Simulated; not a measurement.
# Charge state 0 of W_Al in Al2O3 (R-3c), part 2 of 2

How does the lattice of Al2O3 (R-3c) respond to W_Al at charge 0, and which states lie at the filling edge? The model is a cell of 80 host atoms with 1 Al taken out and 1 W put in.

Plane-wave PAW DFT, PBEsol; relaxation and single points of a defect supercell.

So far: Set-up; Relaxation, PBEsol.

## Step 3: Single point on the relaxed structure

Level of this step: plane-wave PAW DFT, PBEsol; single point of a neutral defect supercell on the structure relaxed with PBEsol; PAW set soft_1.

The relaxed structure is kept and the sampling changed to a 2×2×2 shifted mesh. This run also reports how far each state near the gap is spread, and the spin density at the nuclei.

The sampling is now a 2×2×2 shifted mesh.

Contents of q0_M3.point/input.yaml:

```yaml
crystal:
  checkpoint: "../q0_M3.relax.run"
  host: checkpoint
basis:
  ecutwfc: 420
  xc_grid: 2
hamiltonian:
  xc: pbesol
  pseudopotentials: { kind: paw, paw: { folder: soft_1 }, xc_functional: pbe }
kpoints:
  mp_grid: { grid: [2, 2, 2], shift: [0.5, 0.5, 0.5] }
magnetization:
  spin_polarized: true
  initial_magnetization: 3
  spin_locking: { lock_magnetization: hard }
scf:
  occupations: { method: fermi_dirac, width: 0.01 }
  max_iter: 60
output:
  forces: true
  eigenvalues: true
  charged_corrections:
    epsilon: [3.29, 3.29, 3.26]
    static_epsilon: [9.66, 9.66, 11.75]
    defect_position: [0.426023, 0.426023, 0.426023]
  eigenstates: { localisation: true }
  populations: true
  efg: {}
checkpoint:
  read: "../q0_M3.relax.run"
  write: "../q0_M3.point.run"
  compress: false
  write_wavefunctions: false
  write_every: 100000
```

Command:

```sh
$ dft run input.yaml --threads 4 --pin off --max-ram 15073MiB --backend cpu --events-out ev --progress --plain --runs-dir out
```

Numbers of over 12 decimals in the logs are rounded to 6 here.

The program printed:

```text
[...]
Warning: at least one further symmetry operation maps every atom of the structure, as the run holds it, onto an atom to within 1.85e-5 (fractional), and is not used: to satisfy it, and what else the atoms miss by up to 2.00e-5, twice [...]
crystal.checkpoint: the structure is that of <dir>, a `relax` run, at its step 5: its result, under pbesol at a charge of 0 e; 80 atoms read, 1 with a starting moment; crystal.structure_sha256 for this input is
W: output.efg is read without spin–orbit coupling, which moves field gradients at and beside such atoms by some per cent and up to a factor of two; PAW files take it under magnetization.noncollinear and magnetization.spin_orbit
[...]
Crystal: 80 atoms, lattice volume = 684.717 Å³
Basis set: ecut = 420 eV, 13355 PW (Γ), exchange–correlation on 144×144×144 points (8 copies of the dense FFT grid, shifted against one another)
Bands: 279, of which v1, the nominal top of the filled ones, is band 198 counted from 1 (197 counted from 0)
Symmetry: 1 space group operations
[...]
k-points: 4 of 8 (time reversal used)
[...]
Starting moments: Σ|m| = 3 μB on 1 of 80 sites; this step starts from the density that it was given
[...]
iter 1 solved again at ethr=1.83e-7 eV; its pass at ethr=3.10e-3 eV (dr2=7.22e-4 eV) is discarded
[...]
SCF iter   6: F=-53557.152587 eV  HF=-53557.152587 eV  |F-HF|=3.01e-9  |Δ(HF+E_count)|=   4.26e-8  Δρ=6.44e-7 (↑6.43e-7 ↓6.44e-7)  dr2=1.04e-8  dr2_m=1.38e-10  M=3.000 μB ∫|m|=3.095 μB  ethr=2.53e-11  ⟨swp⟩=8.5  Hψ=10283  notcnv=0
SCF 1 converged in 6 iterations: F = -53557.152587 eV  dr2 = 1.04e-8
[...]
SCF converged after 6 iterations
Stability checked in part: among states of this total moment the steps that led to this state did not find it unstable. No probe was made; neither looks for a lower state of another moment (fixed_total_moment; see scf.lower_state_search)
Magnetization: 3.0000 μB (199.0000 up, 196.0000 down)
Absolute magnetization: 3.1057 μB (∫|ρ↑−ρ↓|, with the PAW one-centre terms)
[...]
Per-site moments (μB) at R_I (Å): [(0.000874117, 0.760751), (1.249896, 0.838956), (0.000168522, 0.766856), [... 77 left out ...]
Free energy (F): -53557.152587 eV
[...]
Internal energy: -53557.152587 eV  (E = F + TS)
E sigma→0 (E₀):  -53557.152587 eV
Fermi energy:    12.583668 (↑ 12.980242, ↓ 10.592687) eV
[...]
--- Forces (eV/Å), atoms counted from 1 ---
  atom   1  Al     0.00034206     0.00016405     0.01015378
  atom   2  W     -0.00054588    -0.00050982    -0.01799893
  [... 15 atoms left out ...]
  atom  18  O      0.00303105     0.00558897    -0.00571312
  [... 1 atom left out ...]
  atom  20  O     -0.02147472    -0.00350791     0.01157679
  [... 4 atoms left out ...]
  atom  25  O      0.00310692    -0.00579346    -0.00593827
  atom  26  O      0.00766722     0.01984371     0.01136287
  [... 6 atoms left out ...]
  atom  33  Al     0.00868846     0.00513671     0.00474551
  [... 13 atoms left out ...]
  atom  47  O     -0.00638819    -0.00019114    -0.00534407
  [... 1 atom left out ...]
  atom  49  O      0.01409809    -0.01718608     0.01194397
  [... 3 atoms left out ...]
  atom  53  Al    -0.00862950     0.00552996     0.00489690
  [... 27 atoms left out ...]
  max |Σ_I F_I| component: 1.57e-5 eV/Å
--- PAW observables at the nuclei: V_zz in 10²¹ V/m², potentials from the cell's mean, atoms counted from 1 ---
  atom   1  Al V_zz =    +1.160616   η = 0.0001   by run symmetry: allowed
            electrostatic potential = -1231.724833 V   contact ρ = 10081.835136 e/Å³   contact ρ_s (e/Å³): all electrons -0.039005, valence -0.038432
  atom   2  W  V_zz =    +3.098529   η = 0.0019   by run symmetry: allowed
[...]
atom  18  O  V_zz =    -3.964274   η = 0.4201   by run symmetry: allowed
[...]
atom  20  O  V_zz =    -3.667366   η = 0.5152   by run symmetry: allowed
[...]
atom  25  O  V_zz =    -3.963268   η = 0.4203   by run symmetry: allowed
[...]
atom  26  O  V_zz =    -3.667378   η = 0.5152   by run symmetry: allowed
[...]
atom  33  Al V_zz =    -0.500591   η = 0.3096   by run symmetry: allowed
[...]
atom  47  O  V_zz =    -3.963547   η = 0.4202   by run symmetry: allowed
[...]
atom  49  O  V_zz =    -3.667452   η = 0.5150   by run symmetry: allowed
[...]
atom  53  Al V_zz =    -0.500430   η = 0.3105   by run symmetry: allowed
[...]
--- Band table (eV; the first three rows and the last of 8) ---
[...]
[... further k-points left out ...]
--- Löwdin populations: 80 sites ---
  site symbol       q [e]    m [muB]
     0     Al      1.7695     0.0057
     1      W     12.8284     2.5874
  [... 15 atoms left out ...]
    17      O      6.7223     0.0353
  [... 1 atom left out ...]
    19      O      6.7243     0.0491
  [... 4 atoms left out ...]
    24      O      6.7223     0.0353
    25      O      6.7243     0.0491
  [... 6 atoms left out ...]
    32     Al      1.7669     0.0044
  [... 13 atoms left out ...]
    46      O      6.7223     0.0353
  [... 1 atom left out ...]
    48      O      6.7243     0.0491
  [... 3 atoms left out ...]
    52     Al      1.7669     0.0044
  [... 27 atoms left out ...]
  spilling = 0.007750 (of n_electrons = 395.000000)
```

It took 2.6 min on 4 threads of Arm Neoverse V1, shared host; peak memory 4.1 GiB; 10 min of CPU time.

The column dr2 measures how far the density is from self-consistency, as an energy; F and HF (Harris–Foulkes) agree once it is small.

Under PBEsol at a 2×2×2 shifted mesh the largest force component on this structure is 0.02 eV/Å.

From eigenstates.tsv, first k-point; energies on the run's zero. The participation number counts the atoms that a state is spread over, of 80; bands count from 0.

```tsv
spin	band	energy (eV)	occupation	participation	largest share on	share
down	190	7.576	1.00	28.1	O35	0.08
down	191	7.585	1.00	45.7	O56	0.03
down	192	7.619	1.00	44.6	O18	0.03
down	193	7.647	1.00	44.8	O38	0.03
down	194	7.792	1.00	48.2	O76	0.03
down	195	7.795	1.00	42.4	O79	0.05
down	196	13.398	0.00	2.5	W2	0.63
down	197	13.409	0.00	2.5	W2	0.63
down	198	13.461	0.00	2.6	W2	0.61
down	199	14.230	0.00	79.2	O16	0.01
down	200	15.698	0.00	77.7	O18	0.02
up	193	7.632	1.00	45.1	O38	0.03
up	194	7.779	1.00	44.8	O76	0.05
up	195	7.781	1.00	49.1	O79	0.03
up	196	11.680	1.00	2.4	W2	0.63
up	197	11.693	1.00	2.4	W2	0.63
up	198	11.760	1.00	2.5	W2	0.62
up	199	14.177	0.00	78.9	O18	0.02
up	200	15.649	0.00	76.9	O18	0.02
up	201	15.861	0.00	4.0	W2	0.48
up	202	15.873	0.00	3.9	W2	0.49
up	203	16.690	0.00	72.3	Al1	0.02
```

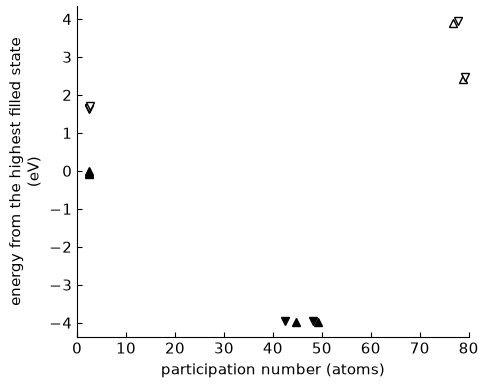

States next to the filling edge at the first k-point: energy against spread. Filled marks are occupied, open marks empty; triangles up and down are the spins.

Under PBEsol at the first k-point of a 2×2×2 shifted mesh, the highest filled state is spin up, spread over 3 of 80 atoms, and the lowest empty one, 1.64 eV above it, is spin down, spread over 2 of 80 atoms.

Löwdin populations of the atoms near the centre, and their excess over far atoms of the same element, which can also hold differences between inequivalent host sites (the log counts sites from 0):

```tsv
atom	distance from the centre (Å)	electrons	excess
W2	0.01	12.828	-
O20	2.03	6.724	-0.050
O26	2.03	6.724	-0.050
O49	2.03	6.724	-0.050
O25	2.09	6.722	-0.052
O18	2.09	6.722	-0.052
O47	2.09	6.722	-0.052
Al1	2.70	1.769	0.025
```

The largest moments in the atoms' spheres: W2 1.25, O49 0.05, O26 0.05, O20 0.05, O47 0.03, O25 0.03 μB.

Contact couplings A = (2/3) μ0 ge μB gN μN ρs / (2S h), for each element's most abundant magnetic isotope:

```tsv
atom	isotope	distance from the centre (Å)	contact spin density (e/Å³)	A (MHz)
W2	183W	0.01	-11.4	-106.0
Al54	27Al	3.53	0.150	8.7
Al64	27Al	3.53	0.150	8.7
Al34	27Al	3.53	0.150	8.7
Al11	27Al	3.26	0.139	8.0
Al41	27Al	3.27	0.139	8.0
Al21	27Al	3.27	0.139	8.0
Al24	27Al	3.54	0.127	7.3
Al44	27Al	3.54	0.127	7.3
Al14	27Al	3.54	0.127	7.3
```

## Step 4: Summary of results

| Property | Result |
| --- | --- |
| charge | 0 |
| total moment | 3.00 μB, locked in the input |
| energy gained in the first finished relaxation of this state as set up | 4.59 eV, from the randomly displaced start |
| largest displacement from the ideal sites | 0.17 Å |
| neighbours of W2 | O 2.03, O 2.03, O 2.03, O 2.08, O 2.08, O 2.08 Å |
| move of W2 off its site | 0.01 Å |
| highest filled state at the first k-point | spin up, spread over 3 of 80 atoms |
| lowest empty state at the first k-point | 1.64 eV above it, spin down, spread over 2 of 80 atoms |
| largest contact hyperfine coupling | -106 MHz (183W, W2) |

What this shows: At charge 0 the cell relaxes by 4.59 eV from its start (a figure that depends in part on that start) in its first finished relaxation; after the last one (PBEsol) atoms stand up to 0.17 Å from the ideal sites; at the first k-point the highest filled state is spread over 3 of 80 atoms and the lowest empty one lies 1.64 eV above it. place-levels (PBEsol) holds charge 0 at 3 μB (lowest) and 1 μB (0.55 eV over the lowest), and puts (+1/0) at 3.42 eV and (0/−1) at 5.82 eV above the valence top, with a gap of 6.04 eV. The energy fell by 4.594 eV from the randomly displaced start; against the sites as typed, O26 ends farthest off, by 0.17 Å, once the mean shift is taken out. Limits: PBEsol makes the gap too small and tends to spread out bound carriers; spin–orbit coupling, which can matter with heavy atoms, is left out.

[Logs are printed without paths, hosts, clocks, repeated set-up lines and the standing remarks that a program may print on its own settings, such as how far it seeks lower states.]

[Hosts, paths, dates, database ids (printed as entryN), source tags and the programs' standing remarks are cut or masked in the printed files.]

[A defect's name tells the site on which it was built; relaxed atoms can leave that site.]

[For some hosts the program warned that the k-mesh of the response run may be too coarse for force constants and the static dielectric constant; such warnings are not shown here.]
